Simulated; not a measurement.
# Single-point calculation, with input and output: Li₂Pt

- system: Li₂Pt (P6/mmm, 3 atoms in the cell)
- method: DFT LDA, scalar-relativistic, plane waves, PAW, no spin polarisation

The structure derives from an entry of the Crystallography Open Database. Figures and captions count atoms from 1; the log counts them from 0 in places.

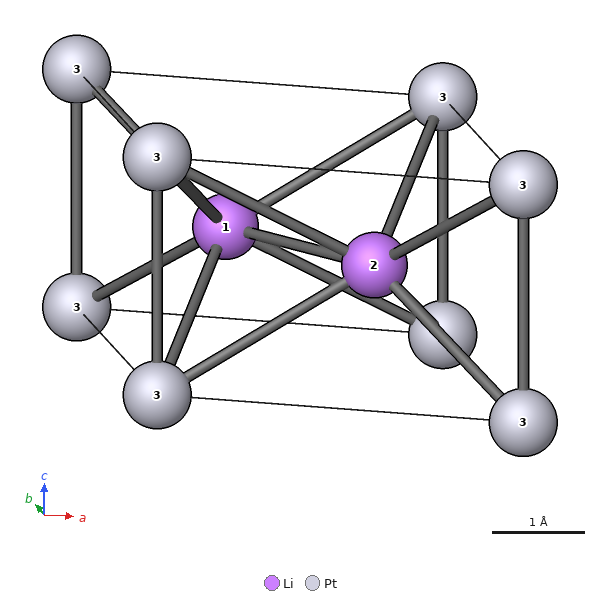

The structure (ball-and-stick view of the cell of the calculation, seen slightly off an axis; atoms are numbered from 1 in the order of the input).

**Input**
```yaml
crystal:
  lattice:
    - [4.186, 0.0, 0.0]
    - [-2.093, 3.6251823402, 0.0]
    - [0.0, 0.0, 2.661]
  atoms:
    - { symbol: Li, position: [0.3333333333, 0.6666666667, 0.5] }
    - { symbol: Li, position: [0.6666666667, 0.3333333333, 0.5] }
    - { symbol: Pt, position: [0.0, 0.0, 0.0] }
basis:
  ecutwfc: 420
kpoints:
  mp_grid: { grid: [6, 6, 6] }
hamiltonian:
  xc: lda
scf:
  occupations: { method: gaussian, width: 0.1 }
output:
  forces: true
  stress: true
  eigenvalues: true
```

Command:
```bash
dft run input.yaml --threads 1 --pin off --max-ram 2560MiB --backend cpu --events-out ev --progress --plain --runs-dir out
```

**Log**
```
Engine: dft, x86_64-unknown-linux-gnu
Pseudopotentials: kind: paw
Pseudopotential: Li, paw, valence charge 3, recommended cutoff 420 eV (normal), Li.paw
Pseudopotential: Pt, paw, valence charge 18, recommended cutoff 420 eV (normal), Pt.paw
Functional definition: SPW92
  exchange = slater_x
  correlation = pw_c
Crystal: 3 atoms, lattice volume = 40.381 Å³
Basis set: ecut = 420 eV, 795 PW (Γ)
Bands: 16, of which v1, the nominal top of the filled ones, is band 12 counted from 1 (11 counted from 0)
Symmetry: 24 space group operations
Space group: P6/mmm (ITA 191), of the structure as read, at distance tolerance 3.4e-5 Å
k-points: 28 of 216
Non-local potential: Li, projectors of the file, l = 0: 3, l = 1: 2, l = 2: 1
Non-local potential: Pt, projectors of the file, l = 0: 3, l = 1: 2, l = 2: 2, l = 3: 1
PAW form: soft (Blöchl's): semilocal exchange-correlation on the pseudo side does not see the compensation charge
PAW frozen core: Pt, regenerated for the run's functional, and the local potential with it (the file was generated under x = pbe(κ = 0.804, μ = 0.2195149727645171), c = pbe(β = 0.06672455060314922))
PAW one-centre angular grid: Li, 110 points (default); XC on 64 Gauss nodes
PAW one-centre angular grid: Pt, 590 points (default); XC on 64 Gauss nodes
Initial density: superposition of atomic densities (neutral atoms: chi_scale 0, normalization atom), corrected by the library's trained network
Initial wavefunctions: pseudopotential atomic-orbital guess
Functional: x = slater, c = lda
SCF iter   1: F=—  HF=-12649.918593 eV  |F-HF|=—  |Δ(HF+E_count)|=         —  Δρ=6.49e-3  dr2=1.30e-2  ethr=1.77e-3  ⟨swp⟩=4.5  Hψ=1947  notcnv=0
preconditioner: auto → none  [insulator: Δε(μ)=0.382 eV  Ē_g=8.007 eV  σ=0.100 eV  W_gap=0.79  n_scr=8 (ndim 8)  ℏωp=20.2 eV  f_vac=0.000  D(μ)=0.91/eV (n_scr^D=6)  ε∞_Penn≈7.4]
SCF iter   2: F=—  HF=-12649.907766 eV  |F-HF|=—  |Δ(HF+E_count)|=   1.08e-2  Δρ=2.39e-3  dr2=9.88e-4  ethr=5.41e-5  ⟨swp⟩=2.0  Hψ=885  notcnv=0  defer=2
SCF iter   3: F=—  HF=-12649.906078 eV  |F-HF|=—  |Δ(HF+E_count)|=   1.69e-3  Δρ=2.84e-4  dr2=1.91e-5  ethr=4.12e-6  ⟨swp⟩=2.1  Hψ=605  notcnv=0  defer=2
SCF iter   4: F=—  HF=-12649.906072 eV  |F-HF|=—  |Δ(HF+E_count)|=   5.49e-6  Δρ=6.21e-5  dr2=5.34e-7  ethr=7.96e-8  ⟨swp⟩=2.9  Hψ=771  notcnv=0  defer=2
iter 5 did not close the SCF: its close was put off for the readings that it lacked (scf_convergence_deferred on its scf_iter line)
SCF iter   5: F=-12649.906073 eV  HF=-12649.906073 eV  |F-HF|=1.43e-8  |Δ(HF+E_count)|=   1.48e-7  Δρ=7.72e-6  dr2=2.29e-8  ethr=2.23e-9  ⟨swp⟩=2.5  Hψ=649  notcnv=0  defer=2
SCF iter   6: F=-12649.906073 eV  HF=-12649.906073 eV  |F-HF|=4.91e-11  |Δ(HF+E_count)|=   1.95e-9  Δρ=7.95e-7  dr2=1.63e-10  ethr=9.56e-11  ⟨swp⟩=2.5  Hψ=1465  notcnv=0
SCF 1 converged in 6 iterations: F = -12649.906073 eV  dr2 = 1.63e-10
  greatest PAW one-centre occupation: 1.000 electrons in one spin orbital (limit 2), on the Li atom at site 1 (counted from 0), in its partial waves of l = 0
```

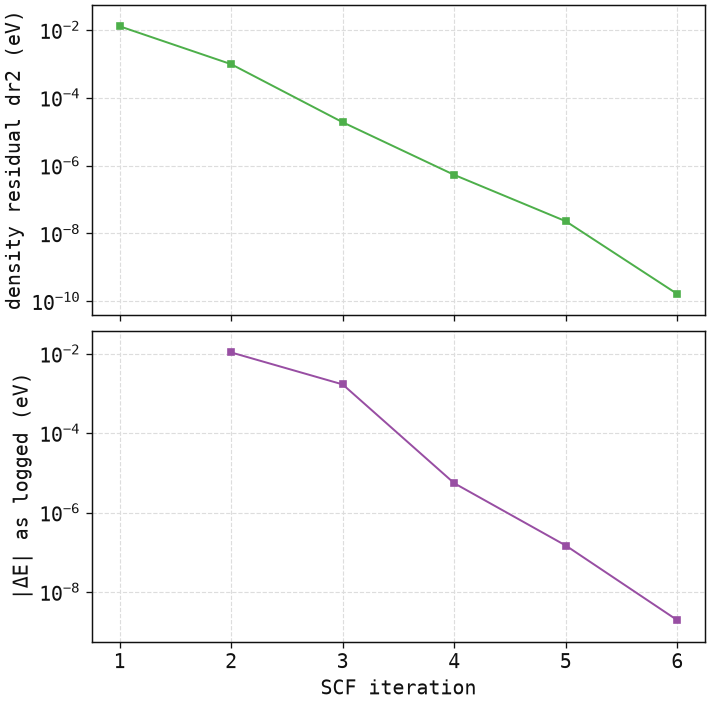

Convergence of the self-consistent field: density residual dr2 and size of the energy change against the SCF iteration. The residual falls at every step.

```
SCF converged after 6 iterations
Free energy (F): -12649.906073 eV
Harris-Foulkes:  -12649.906073 eV  (|F-HF|=4.91e-11)
Internal energy: -12649.901474 eV  (E = F + TS)
E sigma→0 (E₀):  -12649.903774 eV
Entropy (-TS):   -0.004598 eV (-1.533 meV/atom)
Fermi energy:    9.936103 eV
--- Per-component energies (eV) ---
  E_band       = -483.028436
  E_kinetic    = 685.456033
  E_local      = -2675.011090  (includes V_loc(G=0)·N_el)
  E_nonlocal   = 141.464490
  E_hartree    = 1008.070431
  E_xc         = -282.281392
  E_vxc        = -331.254905  (∫ρ·V_xc dr)
  E_paw        = -9215.556335  (= ΣΔE_a)
  E_vpaw       = -319.824009  (= ΣTr[D̂ρ^β])
  E_aug_tail   = 0.000187  (compensation charges beyond the density's cutoff)
  E_ewald      = -2312.507667
  E_core_change = 0.463869  (= ΣΔE_core)
  E_smearing   = -0.004598  (= −TS)
  E_closure    = -0.000000  (closes the sum)
  Σ components = -12649.906073   (vs F -12649.906073, Δ=0.00e0)
--- Forces (eV/Å), atoms counted from 1 ---
  atom   1  Li    -0.00000000    -0.00000000     0.00000000
  atom   2  Li    -0.00000000     0.00000000     0.00000000
  atom   3  Pt    -0.00000000    -0.00000000     0.00000000
  max |Σ_I F_I| component: 6.94e-18 eV/Å
--- Stress (GPa, compression-positive) ---
       -4.176449       0.000000       0.000000
        0.000000      -4.176449       0.000000
        0.000000       0.000000      -5.436080
  P = ⅓ Tr σ = -4.5963 GPa (-45.963 kbar)
--- Band table (eV; the first three rows and the last of 28) ---
  k-point 0: bands = ["-87.9467", "-42.0377", "-42.0377", "-41.9529", "-34.9080", "-34.7905", "3.2004", "5.4809", "6.5407", "6.5407", "9.2338", "9.2338", "13.6439", "13.6439", "16.1959", "16.1959"]
  k-point 1: bands = ["-87.9417", "-42.0515", "-42.0283", "-42.0283", "-34.8991", "-34.7835", "3.9867", "6.0628", "6.8000", "6.8000", "8.1079", "8.1079", "15.1763", "15.1763", "16.2485", "16.2485"]
  k-point 2: bands = ["-87.9316", "-42.2456", "-42.0094", "-42.0094", "-34.8812", "-34.7697", "5.2863", "6.6671", "6.6671", "7.3836", "7.3836", "8.2065", "14.7772", "16.3075", "16.3075", "17.4697"]
  k-point 27: bands = ["-87.9265", "-42.3405", "-42.0011", "-42.0011", "-34.8180", "-34.8180", "5.7605", "5.7605", "7.6244", "7.6244", "8.5504", "10.9672", "12.1283", "12.1283", "14.9130", "17.4826"]
```

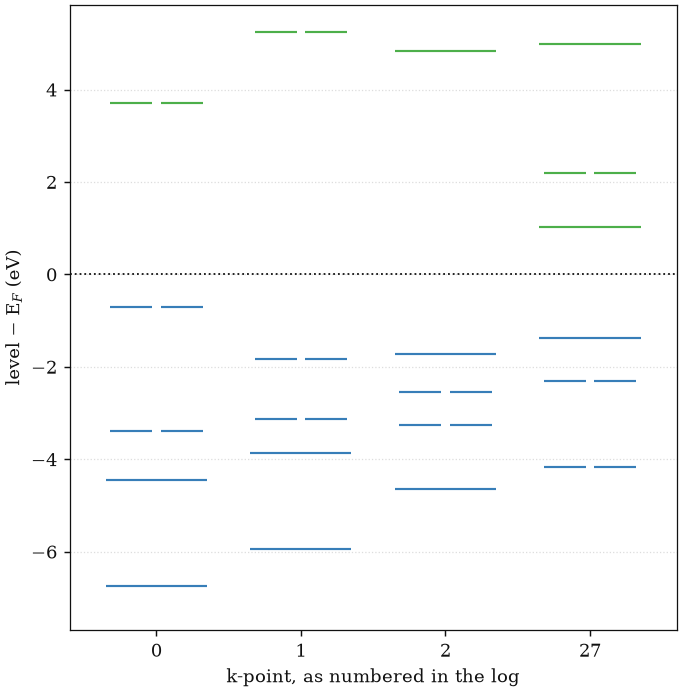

Kohn–Sham levels near the Fermi level (dotted) at the few k-points that the log prints; levels within 0.02 eV of each other stand side by side. The system is metallic on the full mesh.

**Key numbers**

| quantity | value |
| --- | --- |
| outcome | converged |
| space group (tolerance 0.01 Å) | P6/mmm (191) |
| electrons treated | 24 |
| free energy | −12649.9061 eV |
| Fermi energy | 9.936 eV |
| gap on the k-point mesh | none (metallic) |
| pressure | −4.60 GPa |
| largest force (length of the vector) | under 0.001 eV/Å |
| hardware | 1 thread of AMD EPYC (Zen 3), 32 GiB of memory available, shared host |
| wall time | 1 s |
| peak memory | 0.34 GiB |

**Notes**

Spin–orbit coupling is left out, which matters for Pt.
